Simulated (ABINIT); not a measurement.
Two runs on AgCl (Pm-3m).

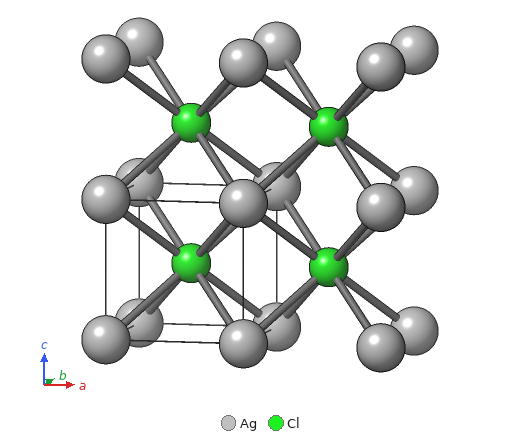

The structure (silver light grey, chlorine green). 2×1×2 cells are drawn. Some periodic images of atoms are drawn too.

```
Ag Cl
1.0
     3.43397    0.00000    0.00000
     0.00000    3.43397    0.00000
     0.00000    0.00000    3.43397
Ag Cl
1 1
Direct
  0.00000 0.00000 0.00000
  0.50000 0.50000 0.50000
```

The cell and positions are those that the Materials Project relaxed with its own functionals (PBE, PBE+U or r2SCAN), kept fixed. This is not the form that AgCl usually takes at ambient conditions.

The first (ABINIT, G0W0 on LDA, norm-conserving files, 4×4×4 mesh, 62 bands, screening to 130.6 eV, Godby-Needs plasmon pole) moved the gap on the mesh from 0.27 eV to 1.70 eV.

What gap does the second give (ABINIT, evGW0 on LDA, norm-conserving files, 4×4×4 mesh, 62 bands, screening to 130.6 eV, Godby-Needs plasmon pole, carried to self-consistency)?

1.92 eV, that is +0.22 eV from the first. Updating the levels in G widens the gap a little.

The 4×4×4 mesh is coarse for this cell, which bears on the long-range parts of exchange and screening.

A d shell, filled or nearly so, lies near the gap. One-shot GW converges very slowly in bands there, not always from below, and on a semilocal start the gap tends to come out low; starts rich in exact exchange can overshoot instead.

Wall times in the study that this comes from, which may hold more runs than are used here (ABINIT, LDA, AgCl, 2 atoms, cutoff 39 Ha), all on 4 MPI ranks of Arm Neoverse V1, shared host:

| run | k-mesh | bands | screening cutoff | frequencies | runs | wall time |
| --- | --- | --- | --- | --- | --- | --- |
| SCF | 6×6×6 | – | – | – | 1 | 11 s |
| states at fixed density | 4×4×4 | 68 | – | – | 1 | 15 s |
| screening | 4×4×4 | 62 | 4.8 Ha | plasmon pole | 1 | 14 s |
| G0W0 self-energy | 4×4×4 | 62 | 4.8 Ha | plasmon pole | 1 | 5.4 s |
| evGW0 self-energy, one cycle | 4×4×4 | 62 | 4.8 Ha | plasmon pole | 4 | 2.3 min each |

Each time is that of one step. Some steps read the files of earlier runs, which need not all be listed here.

[Paths, hosts, dates, memory and timing lines, banners, echoed tables and standing remarks are left out of the program output.]

[Logs are printed without paths, hosts, clocks, repeated set-up lines and the standing remarks that a program may print on its own settings, such as how far it seeks lower states.]

[Runs of the session that timed out or met a known fault of the program may be left out.]

[Hosts, paths, dates, database ids (printed as entryN), source tags and the programs' standing remarks are cut or masked in the printed files.]

[G0W0 gaps are taken among the corrected bands and points alone; a level outside them can change the order at an edge.]

[Where the unnamed code stands beside ABINIT at settings called matched, ABINIT's density can come from a denser mesh and the files from another edition; pairs whose starting gaps differed by over 0.03 eV were left out, so agreement reads better than it is.]
